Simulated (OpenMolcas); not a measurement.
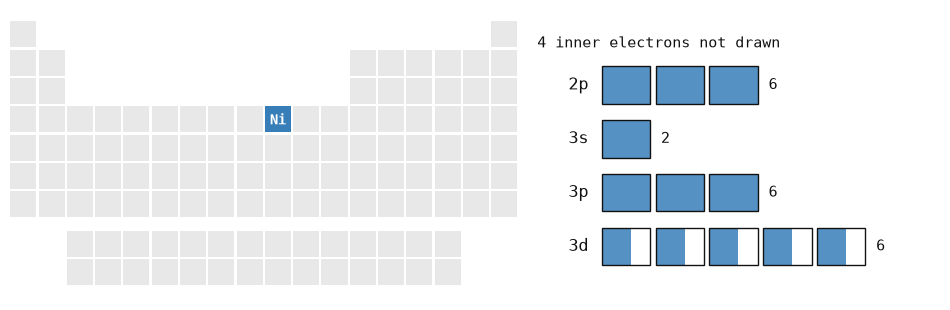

Fig. 1: Left, the place of nickel in the periodic table; right, the outer shells of the leading configuration of the lowest level: a box for each of the 2l + 1 orbitals, shaded by the share of the shell that is filled, with the electron count at the right.

# Multiconfigurational calculation for Ni⁴⁺

System: Ni⁴⁺, among 6 point charges of −2 e at 1.91 Å, octahedron (Oh), whose field is part of the energies.
Method: state-averaged SS-CASPT2, IPEA shift 0.25, imaginary shift 0.1 hartree, closed shells 3s 3p correlated, active space 6 electrons in the shell 3d, basis ANO-RCC-VTZP, DKH2 scalar Hamiltonian, spin-orbit coupling by RASSI with atomic mean-field integrals (OpenMolcas).

**Input file**
```
&GATEWAY
Coord
1

Ni 0.0 0.0 0.0
Basis=ANO-RCC-VTZP
Group=XYZ
NoMove
AngMom=0.0 0.0 0.0
AMFI
XField
3 Angstrom 0
1.910000 0.000000 0.000000 -2.000000
0.000000 1.910000 0.000000 -2.000000
0.000000 0.000000 1.910000 -2.000000
&SEWARD
&RASSCF
FileOrb=start.orb
Symmetry=1
Spin=5
nActEl=6 0 0
Inactive=3 6
Ras2=5 0
CIRoot=5 5 1
SDav=5
CIMx=300
Iter=120 100
PrWF=0.3
OrbListing=Nothing
MaxOrb=0
>>> COPY $Project.JobIph JOB001
&RASSCF
FileOrb=start.orb
Symmetry=1
Spin=3
nActEl=6 0 0
Inactive=3 6
Ras2=5 0
CIRoot=45 45 1
SDav=45
CIMx=300
Iter=120 100
PrWF=0.3
OrbListing=Nothing
MaxOrb=0
>>> COPY $Project.JobIph JOB002
&RASSCF
FileOrb=start.orb
Symmetry=1
Spin=1
nActEl=6 0 0
Inactive=3 6
Ras2=5 0
CIRoot=50 50 1
SDav=50
CIMx=300
Iter=120 100
PrWF=0.3
OrbListing=Nothing
MaxOrb=0
>>> COPY $Project.JobIph JOB003
&RASSI
NrOfJobIphs=3 5 45 50
1 2 3 4 5
1 2 3 4 5 6 7 8 9 10 11 12 13 14 15 16 17 18 19 20 21 22 23 24 25 26 27
28 29 30 31 32 33 34 35 36 37 38 39 40 41 42 43 44 45
1 2 3 4 5 6 7 8 9 10 11 12 13 14 15 16 17 18 19 20 21 22 23 24 25 26 27
28 29 30 31 32 33 34 35 36 37 38 39 40 41 42 43 44 45 46 47 48 49 50
IphNames
JOB001
JOB002
JOB003
EJob
SpinOrbit
DIPRint=1.0
SOCoupling=1000.0
Subsets=2
Property=9
'ANGMOM' 1 'ANGMOM' 2 'ANGMOM' 3 'MLTPL  1' 1 'MLTPL  1' 2 'MLTPL  1' 3
'AMFI' 1 'AMFI' 2 'AMFI' 3
SOProperty=3
'ANGMOM' 1 'ANGMOM' 2 'ANGMOM' 3
>>> COPY JOB001 $Project.JobIph
&CASPT2
Multistate=5 1 2 3 4 5
NoMult
Frozen=2 3
IPEA=0.25
Imaginary=0.1
MaxIter=60
WThr=0.0 0.3 0.05
PrWF=0.5
NoMix
>>> COPY JOB002 $Project.JobIph
&CASPT2
Multistate=45 1 2 3 4 5 6 7 8 9 10 11 12 13 14 15 16 17 18 19 20 21 22
23 24 25 26 27 28 29 30 31 32 33 34 35 36 37 38 39 40 41 42 43 44 45
NoMult
Frozen=2 3
IPEA=0.25
Imaginary=0.1
MaxIter=60
WThr=0.0 0.3 0.05
PrWF=0.5
NoMix
>>> COPY JOB003 $Project.JobIph
&CASPT2
Multistate=50 1 2 3 4 5 6 7 8 9 10 11 12 13 14 15 16 17 18 19 20 21 22
23 24 25 26 27 28 29 30 31 32 33 34 35 36 37 38 39 40 41 42 43 44 45 46
47 48 49 50
NoMult
Frozen=2 3
IPEA=0.25
Imaginary=0.1
MaxIter=60
WThr=0.0 0.3 0.05
PrWF=0.5
NoMix
```

The file start.orb holds starting orbitals from an earlier step. A driver script formed the levels outside the program, from RASSI's spin-orbit matrix and the CASPT2 energies (for multi-state variants, the effective Hamiltonian), averaged over the components of each term or state. The log and the time are those of the CASPT2 step.

**The program's output (extracts)**
```
--- CASPT2 ---
Orbital specifications:
      -----------------------

      Symmetry species                           1   2
                                                ag  au
      Frozen orbitals                            2   3
      Inactive orbitals                          1   3
      Active orbitals                            5   0
      Secondary orbitals                        22  23
      Deleted orbitals                           0   0
      Number of basis functions                 30  29
Type of calculation                        SS-CASPT2
      Fock operator                              state-specific
      IPEA shift                                 0.25
      Real shift                                 0.00
      Imaginary shift                            0.10
      The input orbitals will be transformed to quasi-canonical
Reference energy:       -1528.3663154864
      E2 (Non-variational):      -0.4573167789
      Shift correction:          -0.0000460512
      E2 (Variational):          -0.4573628301
      Total energy:           -1528.8236783166
      Residual norm:              0.0000004308
      Reference weight:           0.96084
      Contributions to the CASPT2 correlation energy
      Active & Virtual Only:         -0.1242908409
      One Inactive Excited:          -0.2340352416
      Two Inactive Excited:          -0.0989906964
Reference energy:       -1528.3663154864
      E2 (Non-variational):      -0.4572204522
      Shift correction:          -0.0000459208
      E2 (Variational):          -0.4572663730
      Total energy:           -1528.8235818594
      Residual norm:              0.0000004265
      Reference weight:           0.96087
      Contributions to the CASPT2 correlation energy
      Active & Virtual Only:         -0.1242317755
      One Inactive Excited:          -0.2339968729
      Two Inactive Excited:          -0.0989918038
::    CASPT2 Root  1     Total energy:  -1528.82367832
::    CASPT2 Root  2     Total energy:  -1528.82358186
::    CASPT2 Root  3     Total energy:  -1528.82364794
::    CASPT2 Root  4     Total energy:  -1528.81273937
::    CASPT2 Root  5     Total energy:  -1528.81272879
--- CASPT2 ---
Orbital specifications:
      -----------------------

      Symmetry species                           1   2
                                                ag  au
      Frozen orbitals                            2   3
      Inactive orbitals                          1   3
      Active orbitals                            5   0
      Secondary orbitals                        22  23
      Deleted orbitals                           0   0
      Number of basis functions                 30  29
Type of calculation                        SS-CASPT2
      Fock operator                              state-specific
      IPEA shift                                 0.25
      Real shift                                 0.00
      Imaginary shift                            0.10
      The input orbitals will be transformed to quasi-canonical
Reference energy:       -1528.2362323990
      E2 (Non-variational):      -0.4641132731
      Shift correction:          -0.0000449527
      E2 (Variational):          -0.4641582258
      Total energy:           -1528.7003906248
      Residual norm:              0.0000001286
      Reference weight:           0.96052
      Contributions to the CASPT2 correlation energy
      Active & Virtual Only:         -0.1260352245
      One Inactive Excited:          -0.2441507297
      Two Inactive Excited:          -0.0939273189
Reference energy:       -1528.2362323990
      E2 (Non-variational):      -0.4638128628
      Shift correction:          -0.0000449012
      E2 (Variational):          -0.4638577640
      Total energy:           -1528.7000901630
      Residual norm:              0.0000001299
      Reference weight:           0.96058
      Contributions to the CASPT2 correlation energy
      Active & Virtual Only:         -0.1259222915
      One Inactive Excited:          -0.2439963334
      Two Inactive Excited:          -0.0938942379
::    CASPT2 Root  1     Total energy:  -1528.70039062
::    CASPT2 Root  2     Total energy:  -1528.70009016
::    CASPT2 Root  3     Total energy:  -1528.70050308
::    CASPT2 Root  4     Total energy:  -1528.69716054
::    CASPT2 Root  5     Total energy:  -1528.69722152
::    CASPT2 Root  6     Total energy:  -1528.69699971
::    CASPT2 Root  7     Total energy:  -1528.69455194
::    CASPT2 Root  8     Total energy:  -1528.69506247
::    CASPT2 Root  9     Total energy:  -1528.69507453
::    CASPT2 Root 10     Total energy:  -1528.69130634
::    CASPT2 Root 11     Total energy:  -1528.69153359
::    CASPT2 Root 12     Total energy:  -1528.69548513
::    CASPT2 Root 13     Total energy:  -1528.69550999
::    CASPT2 Root 14     Total energy:  -1528.69549606
::    CASPT2 Root 15     Total energy:  -1528.68484562
::    CASPT2 Root 16     Total energy:  -1528.68484444
::    CASPT2 Root 17     Total energy:  -1528.68483797
::    CASPT2 Root 18     Total energy:  -1528.68105248
::    CASPT2 Root 19     Total energy:  -1528.68154048
::    CASPT2 Root 20     Total energy:  -1528.68110615
::    CASPT2 Root 21     Total energy:  -1528.68208807
::    CASPT2 Root 22     Total energy:  -1528.67247476
::    CASPT2 Root 23     Total energy:  -1528.67244830
::    CASPT2 Root 24     Total energy:  -1528.67246104
::    CASPT2 Root 25     Total energy:  -1528.66610821
::    CASPT2 Root 26     Total energy:  -1528.66585287
::    CASPT2 Root 27     Total energy:  -1528.66147490
::    CASPT2 Root 28     Total energy:  -1528.66133329
::    CASPT2 Root 29     Total energy:  -1528.66123302
::    CASPT2 Root 30     Total energy:  -1528.66135647
--- CASPT2 ---
Orbital specifications:
      -----------------------

      Symmetry species                           1   2
                                                ag  au
      Frozen orbitals                            2   3
      Inactive orbitals                          1   3
      Active orbitals                            5   0
      Secondary orbitals                        22  23
      Deleted orbitals                           0   0
      Number of basis functions                 30  29
Type of calculation                        SS-CASPT2
      Fock operator                              state-specific
      IPEA shift                                 0.25
      Real shift                                 0.00
      Imaginary shift                            0.10
      The input orbitals will be transformed to quasi-canonical
Reference energy:       -1528.1765810421
      E2 (Non-variational):      -0.4603670393
      Shift correction:          -0.0000416223
      E2 (Variational):          -0.4604086616
      Total energy:           -1528.6369897038
      Residual norm:              0.0000000578
      Reference weight:           0.96176
      Contributions to the CASPT2 correlation energy
      Active & Virtual Only:         -0.1257102167
      One Inactive Excited:          -0.2406917925
      Two Inactive Excited:          -0.0939650301
Reference energy:       -1528.1719195820
      E2 (Non-variational):      -0.4659892561
      Shift correction:          -0.0000445921
      E2 (Variational):          -0.4660338483
      Total energy:           -1528.6379534302
      Residual norm:              0.0000000837
      Reference weight:           0.96054
      Contributions to the CASPT2 correlation energy
      Active & Virtual Only:         -0.1268759312
      One Inactive Excited:          -0.2470027081
      Two Inactive Excited:          -0.0921106169
::    CASPT2 Root  1     Total energy:  -1528.63698970
::    CASPT2 Root  2     Total energy:  -1528.63795343
::    CASPT2 Root  3     Total energy:  -1528.63725194
::    CASPT2 Root  4     Total energy:  -1528.63717573
::    CASPT2 Root  5     Total energy:  -1528.63395269
::    CASPT2 Root  6     Total energy:  -1528.63399164
::    CASPT2 Root  7     Total energy:  -1528.63406979
::    CASPT2 Root  8     Total energy:  -1528.62830904
::    CASPT2 Root  9     Total energy:  -1528.62854043
::    CASPT2 Root 10     Total energy:  -1528.62804179
::    CASPT2 Root 11     Total energy:  -1528.62657971
::    CASPT2 Root 12     Total energy:  -1528.62657405
::    CASPT2 Root 13     Total energy:  -1528.62580491
::    CASPT2 Root 14     Total energy:  -1528.63021357
::    CASPT2 Root 15     Total energy:  -1528.62735975
::    CASPT2 Root 16     Total energy:  -1528.62673714
::    CASPT2 Root 17     Total energy:  -1528.62706045
::    CASPT2 Root 18     Total energy:  -1528.62347236
::    CASPT2 Root 19     Total energy:  -1528.62354401
::    CASPT2 Root 20     Total energy:  -1528.61631143
::    CASPT2 Root 21     Total energy:  -1528.61628337
::    CASPT2 Root 22     Total energy:  -1528.61626335
::    CASPT2 Root 23     Total energy:  -1528.59985508
::    CASPT2 Root 24     Total energy:  -1528.60028789
::    CASPT2 Root 25     Total energy:  -1528.60019387
::    CASPT2 Root 26     Total energy:  -1528.60014055
::    CASPT2 Root 27     Total energy:  -1528.58960331
::    CASPT2 Root 28     Total energy:  -1528.58956838
::    CASPT2 Root 29     Total energy:  -1528.55650078
::    CASPT2 Root 30     Total energy:  -1528.55292737
```

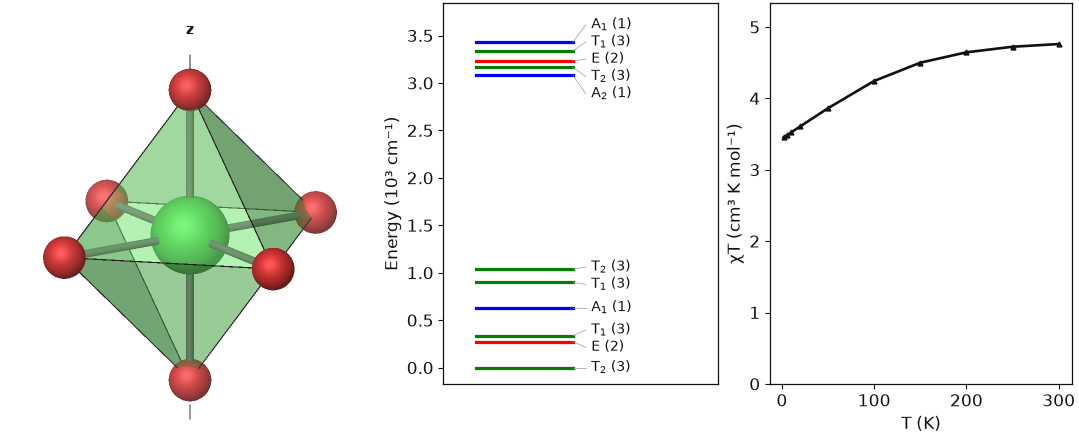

Fig. 2: Ni⁴⁺ (3d⁶) among 6 point charges of −2 e at 1.91 Å, arranged as: octahedron (Oh), with its levels and susceptibility. Labels give the representation in O, Td, D4 or D3 as the site allows (double group for half-integer spin) where it could be assigned and, in brackets, the degeneracy; spin-free states, where drawn, share the zero of the spin-orbit levels. Powder susceptibility by Van Vleck's formula. The ground level is T₂, 3-fold degenerate, 100 % from states of spin multiplicity 5. The next level lies at 273 cm⁻¹ (E). χT is 3.45 cm³ K mol⁻¹ at 2 K and 4.76 at 300 K, an effective moment of 6.17 μB.

**Summary**

- outcome: converged; degenerate states are split by up to 421 cm⁻¹
- energy of the lowest spin-free term: −1528.82364 hartree
- energy of the lowest spin-orbit level: −1528.82700 hartree
- CASPT2 correlation energy: −0.4573 hartree
- largest spread among components of a term: 420.9 cm⁻¹
- lowest reference weight: 0.950
- hardware: 1 CPU thread, shared host
- wall time: 12 s

**Notes**

The components of ³T1, which symmetry makes degenerate, are split by 421 cm⁻¹ in CASPT2, and those of 15 more by over 50 cm⁻¹. This is an artefact; the levels of such states rest on averages and are uncertain by about as much. To bear in mind: point charges lack covalency, field too small at true ligand charges; small active space favours high spin, ground spin may be wrong.
